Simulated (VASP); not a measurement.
# Electronic density of states of Ni₃Si

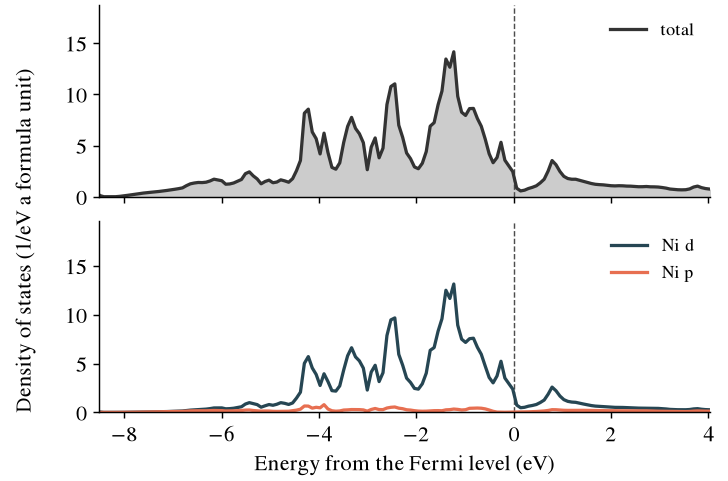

Ni₃Si, cubic, space group Pm3̄m (No. 221); a = 3.425 Å. Calculated in VASP with the PBEsol-D3(BJ) functional (10 × 10 × 10 k-points). The cell was relaxed with PBEsol-D3(BJ). Zero is the Fermi level.

The density of states at the Fermi level is 2.0 per eV and formula unit; within 0.3 eV of it the states are almost all Ni d. That is little beside the 7.0 that the 2 eV below average. By $\gamma = \pi^2 k_B^2 N(E_F)/3$ this means an electronic heat capacity of 4.8 mJ/(mol K²) times the temperature, before electron–phonon coupling raises it. From about −8.0 eV up to zero the filled states follow one another without a break and hold 32 electrons a formula unit; taken together they are mostly Ni d (about 80 %). The run's other 2 electrons a formula unit lie deeper. The run allowed for magnetic moments and ended with none. The curves by orbital and the shares of the total count only what lies inside spheres round the atoms; the rest lies between them.

Measured cost: 19 s on 8 MPI ranks of AMD EPYC 7R43 (Zen 3), shared host (VASP, SCF and DOS, PBEsol+D3(BJ), spin-polarised, SiNi3, 4 atoms, k-mesh 10×10×10, cutoff 400 eV).
